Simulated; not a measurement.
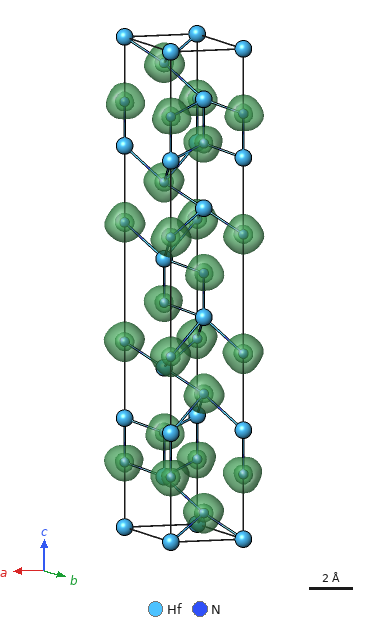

The picture shows: Hf₃N₄. Isosurface of the electron localisation function at 0.7 (green), seen at an oblique angle. Core shells and regions of very low density are left out. Sticks mark near contacts.

Space group R-3m; a point of a scan over the structure, not its minimum; a structure from a database of computed crystals, not necessarily the ambient phase; not relaxed (largest force 0.6 eV/Å); computed pressure about −9 GPa in this cell; PAW files of the earlier set (soft_1).

All numbers below come from DFT PBEsol, scalar-relativistic, plane waves, PAW.

**Identify the bonds, lone pairs and shells in this picture.**

The surface consists of twelve regions wrapped around N (the valence shell of each), counted in one cell of 21 atoms. Any copies at cell faces, edges or corners count once.

Values along the shortest contacts:
Hf–N (2.08 Å): the ELF peaks at about 0.85 in the valence shell of N, 0.6 Å from its nucleus, and is about 0.25 at the midpoint: no shared electron pair shows on this line. Hf–N (2.17 Å): the ELF peaks at about 0.85 in the valence shell of N, 0.7 Å from its nucleus, and is about 0.25 at the midpoint: no shared electron pair shows on this line.

**Does the calculation make it a metal, or give it a gap?**

It is gapped, with a Kohn–Sham gap of 1.1 eV on the k-point mesh (the band edges may lie off the mesh, which would make the gap smaller).

The PBEsol single point behind this (7 atoms in its input) took 54 s (wall time) on 2 threads of Arm Neoverse N1, with a peak memory of 0.67 GiB. Launch command: `dft run input.yaml --threads 2 --pin off --max-ram 4096MiB --backend cpu --events-out ev --progress --plain --runs-dir out`. The host was shared, and the program was a development build.
